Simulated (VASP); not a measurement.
# A VASP study of Sn (optB86b-vdW): structure first, properties next, part 3 of 4

Aim: relax Sn with optB86b-vdW, compute its properties on that cell and hold them against experiment. The start is a cell from a database of measured crystal structures.

VASP 6.6.1; optB86b-vdW; plane waves and PAW (Sn_d).

So far. Step 5 (Band structure (optB86b-vdW)): There is no gap at this level. Step 6 (Total and projected DOS (optB86b-vdW)): The finer mesh and the other smearing move the Fermi level by +0.14 eV from the 5×5×5 run, one measure of the sampling error in the zero of the bands above. Of the states within 0.3 eV of the Fermi level, the largest shares in the PAW spheres are Sn p 47 % and Sn s 9 %. The rest lies in smaller channels or between the spheres. The relaxed cell has a = 6.596 Å (conventional setting).

The database entry behind the starting cell differs from later determinations by our own check (about 0.3 % short, nanocrystals), so it need not match the best structure at ambient conditions.

## Step 7: Core-level energies (optB86b-vdW)

ICORELEVEL = 1 prints the core eigenvalues in the potential of the ground state.

Contents of INCAR:

```
SYSTEM = Sn
PREC = Accurate
ENCUT = 400
EDIFF = 1E-06
NELM = 100
ISMEAR = 1
SIGMA = 0.2
LREAL = .FALSE.
ALGO = Normal
GGA = MK
AGGAC = 0
LUSE_VDW = .TRUE.
PARAM1 = 0.1234
PARAM2 = 1
LASPH = .TRUE.
NBANDS = 20
LORBIT = 11
LWAVE = .FALSE.
LCHARG = .FALSE.
KPAR = 2
ICORELEVEL = 1
```

Contents of POSCAR:

```
Sn
1.0
    0.0000000000      3.2979293446      3.2979293446
    3.2979293446      0.0000000000      3.2979293446
    3.2979293446      3.2979293446      0.0000000000
Sn
2
Direct
    0.0000000000      0.0000000000      0.0000000000
    0.2500000000      0.2500000000      0.2500000000
```

Contents of KPOINTS:

```
Automatic mesh
0
Gamma
5 5 5
0 0 0
```

The projector-augmented-wave data sets are Sn_d (PBE family, release 64).

On the command line:

```sh
$ mpirun -np 2 vasp_std
```

Log:

```text
[... set-up lines as in an earlier step ...]
 entering main loop
       N       E                     dE             d eps       ncg     rms          rms(c)
DAV:   1     0.212071488053E+03    0.21207E+03   -0.12833E+04   412   0.167E+03
DAV:   2     0.207486799069E+02   -0.19132E+03   -0.18817E+03   400   0.411E+02
DAV:   3    -0.630953603060E+00   -0.21380E+02   -0.21284E+02   464   0.135E+02
DAV:   4    -0.131516490998E+01   -0.68421E+00   -0.68401E+00   444   0.276E+01
DAV:   5    -0.134132026127E+01   -0.26155E-01   -0.26155E-01   564   0.499E+00    0.290E+00
DAV:   6    -0.129530853182E+01    0.46012E-01   -0.31429E-02   516   0.219E+00    0.168E+00
DAV:   7    -0.127238397525E+01    0.22925E-01   -0.49370E-02   412   0.226E+00    0.166E-01
DAV:   8    -0.127398051387E+01   -0.15965E-02   -0.53907E-03   436   0.818E-01    0.555E-02
DAV:   9    -0.127435082103E+01   -0.37031E-03   -0.42813E-04   460   0.130E-01    0.124E-02
DAV:  10    -0.127435919091E+01   -0.83699E-05   -0.24940E-05   488   0.514E-02    0.505E-03
DAV:  11    -0.127436328681E+01   -0.40959E-05   -0.71277E-06   328   0.134E-02    0.126E-03
DAV:  12    -0.127436331230E+01   -0.25484E-07   -0.19423E-07   304   0.388E-03
   1 F= -.12743633E+01 E0= -.12748820E+01  d E =0.155606E-02
```

Run time: 33 s. Hardware: 2 MPI ranks of Intel Xeon Platinum 8488C (Sapphire Rapids), shared host; peak memory 0.67 GiB.

OUTCAR, selected parts (step 7):

```text
   NELECT =      28.0000    total number of electrons

 the core state eigenenergies are
   1-  1s -28997.4792  2s  -4368.9994  2p  -3920.6180  3s   -835.2097  3p   -688.7572
       3d   -463.4746  4s   -124.0832  4p    -79.8556
   2-  1s -28997.4792  2s  -4368.9994  2p  -3920.6180  3s   -835.2097  3p   -688.7572
       3d   -463.4746  4s   -124.0832  4p    -79.8556

 E-fermi :   4.8778

Total vdW correction in eV:      5.2026268

  Total       -0.0072223     -0.0072223     -0.0072223      0.0000000      0.0000000     -0.0000000
  in kB       -0.1612984     -0.1612984     -0.1612984      0.0000000      0.0000000     -0.0000000
  external PRESSURE =      -0.1612984 kB  Pullay stress =       0.0000000 kB

 POSITION                                       TOTAL-FORCE (eV/Angst)
 -----------------------------------------------------------------------------------
      0.00000      0.00000      0.00000        -0.000000     -0.000000     -0.000000
      1.64896      1.64896      1.64896         0.000000      0.000000      0.000000
 -----------------------------------------------------------------------------------
    total drift:                                0.000000      0.000000      0.000000

  FREE ENERGIE OF THE ION-ELECTRON SYSTEM (eV)
  ---------------------------------------------------
  free  energy   TOTEN  =        -1.2743633123 eV

  energy  without entropy=       -1.2759193690  energy(sigma->0) =       -1.27488200

Total vdW correction in eV:      5.2026213

[... 16 parts as in an earlier step ...]

[... 1 further part left out ...]
```

These are scalar-relativistic Kohn-Sham levels of the ground state, with no core hole, so they are not binding energies.

Numbers from this step:

```
bands                : 20
irreducible k-points : 10
free energy (TOTEN)  : -1.274 eV
Fermi energy         : 4.878 eV
pressure             : -0.01613 GPa
```

Kohn-Sham core levels. Core levels, by row:

| atom | shell | level below the Fermi level (eV) |
| --- | --- | --- |
| Sn1 | 1s | 29002 |
| Sn1 | 2s | 4374 |
| Sn1 | 2p | 3926 |
| Sn1 | 3s | 840.1 |
| Sn1 | 3p | 693.6 |
| Sn1 | 3d | 468.4 |
| Sn1 | 4s | 129 |
| Sn1 | 4p | 84.73 |
| Sn2 | 1s | 29002 |
| Sn2 | 2s | 4374 |
| Sn2 | 2p | 3926 |
| Sn2 | 3s | 840.1 |
| Sn2 | 3p | 693.6 |
| Sn2 | 3d | 468.4 |
| Sn2 | 4s | 129 |
| Sn2 | 4p | 84.73 |

Atoms of one element give levels within 0.1 eV of each other.

## Step 8: Independent-particle dielectric function (optB86b-vdW)

LOPTICS sums transitions from filled to empty bands. The mesh is finer than in the run before. NBANDS is raised for it.

INCAR, as its differences from that of step 7:

```diff
@@ -15,3 +15,3 @@
 LASPH = .TRUE.
-NBANDS = 20
+NBANDS = 30
 LORBIT = 11
@@ -20,2 +20,4 @@
 KPAR = 2
-ICORELEVEL = 1
+LOPTICS = .TRUE.
+NEDOS = 1500
+CSHIFT = 0.1
```

POSCAR is that of step 7.

Contents of KPOINTS:

```
Automatic mesh
0
Gamma
8 8 8
0 0 0
```

On the command line:

```sh
$ mpirun -np 2 vasp_std
```

Log:

```text
[... set-up lines as in an earlier step ...]
 entering main loop
       N       E                     dE             d eps       ncg     rms          rms(c)
DAV:   1     0.258902636502E+03    0.25890E+03   -0.11186E+04  1950   0.113E+03
DAV:   2     0.336791184250E+02   -0.22522E+03   -0.21589E+03  1786   0.376E+02
DAV:   3    -0.132358494791E+00   -0.33811E+02   -0.33594E+02  1980   0.110E+02
DAV:   4    -0.136715304389E+01   -0.12348E+01   -0.12340E+01  2030   0.241E+01
DAV:   5    -0.140425153685E+01   -0.37098E-01   -0.37097E-01  2408   0.393E+00    0.287E+00
DAV:   6    -0.136042232994E+01    0.43829E-01   -0.23711E-02  2432   0.144E+00    0.166E+00
DAV:   7    -0.133869361792E+01    0.21729E-01   -0.34505E-02  1932   0.149E+00    0.161E-01
DAV:   8    -0.134012010634E+01   -0.14265E-02   -0.54299E-03  2040   0.572E-01    0.509E-02
DAV:   9    -0.134043084848E+01   -0.31074E-03   -0.42081E-04  1964   0.140E-01    0.148E-02
DAV:  10    -0.134044053922E+01   -0.96907E-05   -0.27937E-05  2246   0.314E-02    0.590E-03
DAV:  11    -0.134044421563E+01   -0.36764E-05   -0.43291E-06  1678   0.115E-02    0.632E-04
DAV:  12    -0.134044418732E+01    0.28314E-07   -0.28585E-07  1594   0.494E-03
   1 F= -.13404442E+01 E0= -.13398939E+01  d E =-.165077E-02
 optical routines
 imaginary and real dielectric function
 recalculating local potential from charge density
 direction            1
 direction            2
 direction            3
```

It took 49 s on 2 MPI ranks; peak memory 0.79 GiB; 87 s of CPU time.

From OUTCAR (step 8):

```text
   k-points           NKPTS =     29   k-points in BZ     NKDIM =     29   number of bands    NBANDS=     30

   NELECT =      28.0000    total number of electrons

 E-fermi :   4.9401

 k-point     1 :       0.0000    0.0000    0.0000
  band No.  band energies     occupation
    ...
      8     -16.2028      2.00000
      9     -16.1975      2.00000
     10     -16.1975      2.00000
     11      -5.2826      2.00000
     12       3.9559      2.00000
     13       5.1238     -0.02890
     14       5.1238     -0.02890
     15       5.1238     -0.02891
     16       7.1624     -0.00000
     17       7.1624     -0.00000
    ...

  Total       -0.0468582     -0.0468582     -0.0468582      0.0000000      0.0000000      0.0000000
  in kB       -1.0465065     -1.0465065     -1.0465065      0.0000000      0.0000000      0.0000000
  external PRESSURE =      -1.0465065 kB  Pullay stress =       0.0000000 kB

 POSITION                                       TOTAL-FORCE (eV/Angst)
 -----------------------------------------------------------------------------------
      0.00000      0.00000      0.00000        -0.000000     -0.000000     -0.000000
      1.64896      1.64896      1.64896         0.000000      0.000000      0.000000
 -----------------------------------------------------------------------------------
    total drift:                                0.000000     -0.000000      0.000000

  FREE ENERGIE OF THE ION-ELECTRON SYSTEM (eV)
  ---------------------------------------------------
  free  energy   TOTEN  =        -1.3404441873 eV

  energy  without entropy=       -1.3387934206  energy(sigma->0) =       -1.33989393

Total vdW correction in eV:      5.1970497

Total vdW correction in eV:      5.1970497

 plasma frequency squared (from intraband transitions) (eV^2)
  --------------------------------------------------------------------------------------
       1.703       0.000       0.000
       0.000       1.703      -0.000
       0.000       0.000       1.703

[... 8 parts as in an earlier step ...]

[... 8 further parts left out ...]
```

These are independent-particle spectra without excitons or local fields, and fine structure depends on the mesh and on CSHIFT. The intraband (Drude) part is not in this spectrum.

This step gave:

```yaml
bands: 30
irreducible_k_points: 29
free_energy_toten: -1.340 eV
energy_at_zero_smearing: -1.340 eV
fermi_energy: 4.940 eV
pressure: -0.1047 GPa
```

The imaginary dielectric function, xx has structure finer than the step of the table below, so its rows give means over 1 eV, whole bins alone (the curve runs from 0 to 25.0 eV). Peaks (eV: height): 0.8: 62.9, 3.0: 29.7, 4.2: 17.0.

Table of imaginary dielectric function, xx by photon energy; means over each step:

| photon energy (eV) | imaginary dielectric function, xx |
| --- | --- |
| 1 | 36.4 |
| 2 | 17.6 |
| 3 | 20.8 |
| 4 | 11.8 |
| 5 | 4.26 |
| 6 | 2.51 |
| 7 | 2.12 |
| 8 | 1.06 |
| 9 | 0.867 |
| 10 | 0.662 |
| 11 | 0.389 |
| 12 | 0.325 |
| 13 | 0.248 |
| 14 | 0.171 |
| 15 | 0.113 |
| 16 | 0.0973 |
| 17 | 0.0659 |
| 18 | 0.0566 |
| 19 | 0.0393 |
| 20 | 0.0223 |
| 21 | 0.0281 |
| 22 | 0.0999 |
| 23 | 0.206 |
| 24 | 0.164 |

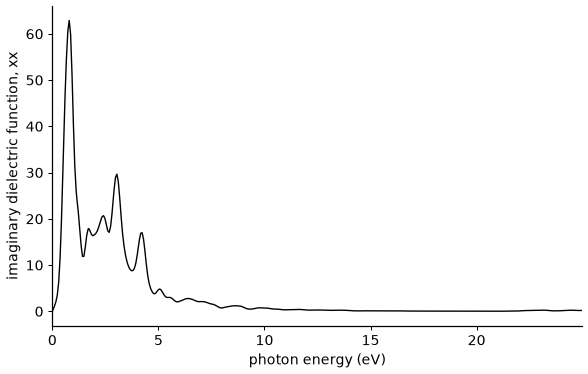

Imaginary dielectric function, xx against photon energy.

Real dielectric function, xx against photon energy:

| photon energy (eV) | real dielectric function, xx |
| --- | --- |
| 0 | 50.2 |
| 1 | -5.48 |
| 2 | 9.25 |
| 3 | 1.56 |
| 4 | -0.261 |
| 5 | -5.43 |
| 6 | -3.04 |
| 7 | -2.57 |
| 8 | -1.82 |
| 9 | -1.63 |
| 10 | -0.889 |
| 11 | -0.551 |
| 12 | -0.354 |
| 13 | -0.121 |
| 14 | -0.0290 |
| 15 | 0.201 |
| 16 | 0.314 |
| 17 | 0.406 |
| 18 | 0.491 |
| 19 | 0.566 |
| 20 | 0.642 |
| 21 | 0.744 |
| 22 | 0.880 |
| 23 | 0.823 |
| 24 | 0.843 |

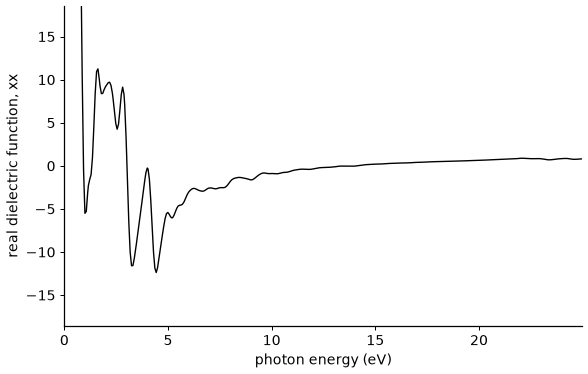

Real dielectric function, xx, plotted against photon energy. Below 1 eV the curve runs off the scale.

## Step 9: Zone-centre phonons (optB86b-vdW)

Zone-centre modes test whether the atoms sit at a minimum within this cell. IBRION = 6 takes the force constants from differences of forces between displaced cells, so the forces must be tight.

Contents of INCAR:

```
SYSTEM = Sn
PREC = Accurate
ENCUT = 400
EDIFF = 1E-08
NELM = 100
ISMEAR = 1
SIGMA = 0.2
LREAL = .FALSE.
ALGO = Normal
GGA = MK
AGGAC = 0
LUSE_VDW = .TRUE.
PARAM1 = 0.1234
PARAM2 = 1
LASPH = .TRUE.
NBANDS = 20
LORBIT = 11
LWAVE = .FALSE.
LCHARG = .FALSE.
KPAR = 2
IBRION = 6
NFREE = 2
POTIM = 0.015
ISIF = 2
NSW = 1
```

POSCAR is that of step 8.

Contents of KPOINTS:

```
Automatic mesh
0
Gamma
10 10 10
0 0 0
```

On the command line:

```sh
$ mpirun -np 2 vasp_std
```

Log:

```text
[... set-up lines as in an earlier step ...]
 entering main loop
       N       E                     dE             d eps       ncg     rms          rms(c)
DAV:   1     0.209107053465E+03    0.20911E+03   -0.12948E+04  1896   0.169E+03
DAV:   2     0.193126576160E+02   -0.18979E+03   -0.18667E+03  1900   0.393E+02
DAV:   3    -0.742875683592E+00   -0.20056E+02   -0.19945E+02  2148   0.132E+02
DAV:   4    -0.138405808082E+01   -0.64118E+00   -0.64091E+00  2108   0.267E+01
DAV:   5    -0.141079103115E+01   -0.26733E-01   -0.26732E-01  2712   0.494E+00    0.287E+00
DAV:   6    -0.136724269962E+01    0.43548E-01   -0.30145E-02  2468   0.219E+00    0.166E+00
DAV:   7    -0.134573169045E+01    0.21511E-01   -0.46342E-02  1988   0.223E+00    0.160E-01
DAV:   8    -0.134708863936E+01   -0.13569E-02   -0.51521E-03  2028   0.827E-01    0.512E-02
DAV:   9    -0.134740851506E+01   -0.31988E-03   -0.39898E-04  2224   0.138E-01    0.120E-02
DAV:  10    -0.134741631618E+01   -0.78011E-05   -0.21282E-05  2260   0.450E-02    0.465E-03
DAV:  11    -0.134742005003E+01   -0.37339E-05   -0.62642E-06  2036   0.136E-02    0.693E-04
DAV:  12    -0.134742005397E+01   -0.39354E-08   -0.13203E-07  2024   0.253E-03    0.416E-04
DAV:  13    -0.134742005779E+01   -0.38281E-08   -0.30986E-08  1624   0.125E-03
   1 F= -.13474201E+01 E0= -.13470476E+01  d E =-.111742E-02
 Found     1 degrees of freedom:
 Finite differences POTIM= 0.01500 DOF=   1
 bond charge predicted
       N       E                     dE             d eps       ncg     rms          rms(c)
DAV:   1    -0.134356418015E+01    0.38559E-02   -0.10906E+00  7568   0.666E+00    0.129E-01
DAV:   2    -0.134666674611E+01   -0.31026E-02   -0.31229E-02 10048   0.158E+00    0.419E-02
DAV:   3    -0.134668987100E+01   -0.23125E-04   -0.27268E-04  8212   0.149E-01    0.346E-02
DAV:   4    -0.134668963750E+01    0.23350E-06   -0.20140E-05 10368   0.522E-02    0.705E-03
DAV:   5    -0.134668965226E+01   -0.14760E-07   -0.22203E-06  7888   0.136E-02    0.107E-03
DAV:   6    -0.134668955728E+01    0.94981E-07   -0.24545E-07  8252   0.616E-03    0.618E-04
DAV:   7    -0.134668957317E+01   -0.15889E-07   -0.25662E-08  6140   0.130E-03    0.126E-04
DAV:   8    -0.134668957913E+01   -0.59626E-08   -0.52756E-09  4488   0.787E-04
   2 F= -.13466896E+01 E0= -.13463419E+01  d E =-.104294E-02
 Finite differences progress:
  Degree of freedom:   1/  1
  Displacement:        1/  2
  Total:               1/  2
 bond charge predicted
       N       E                     dE             d eps       ncg     rms          rms(c)
DAV:   1    -0.133882095312E+01    0.78686E-02   -0.27087E+00  7632   0.101E+01    0.174E-01
DAV:   2    -0.134664761067E+01   -0.78267E-02   -0.79016E-02  9964   0.239E+00    0.658E-02
DAV:   3    -0.134669465287E+01   -0.47042E-04   -0.69162E-04  8092   0.236E-01    0.486E-02
DAV:   4    -0.134669008918E+01    0.45637E-05   -0.64647E-05 10056   0.969E-02    0.790E-03
DAV:   5    -0.134669016045E+01   -0.71265E-07   -0.81136E-06  7712   0.274E-02    0.196E-03
DAV:   6    -0.134668991573E+01    0.24472E-06   -0.95908E-07  9224   0.130E-02    0.669E-04
DAV:   7    -0.134668997645E+01   -0.60714E-07   -0.89588E-08  7560   0.296E-03    0.124E-04
DAV:   8    -0.134668998401E+01   -0.75620E-08   -0.98441E-09  5480   0.920E-04
   3 F= -.13466900E+01 E0= -.13463423E+01  d E =-.104292E-02
 Finite differences progress:
  Degree of freedom:   1/  1
  Displacement:        2/  2
  Total:               2/  2
```

The job ended after 3 min (2 MPI ranks; peak memory 1 GiB; 5.3 min of CPU time).

(Part 3 of 4 ends here.)

[Lines on the potential files, build, host, timing and source positions are cut from VASP's logs without a mark.]

[Logs are printed without paths, hosts, clocks, repeated set-up lines and the standing remarks that a program may print on its own settings, such as how far it seeks lower states.]

[Hosts, paths, dates, database ids (printed as entryN), source tags and the programs' standing remarks are cut or masked in the printed files.]

[A measured line is paired with the nearest computed mode of its activity, which favours agreement.]

[In band tables of VASP the shares of atoms and orbitals are scaled to a sum of 1 inside the atoms' spheres.]
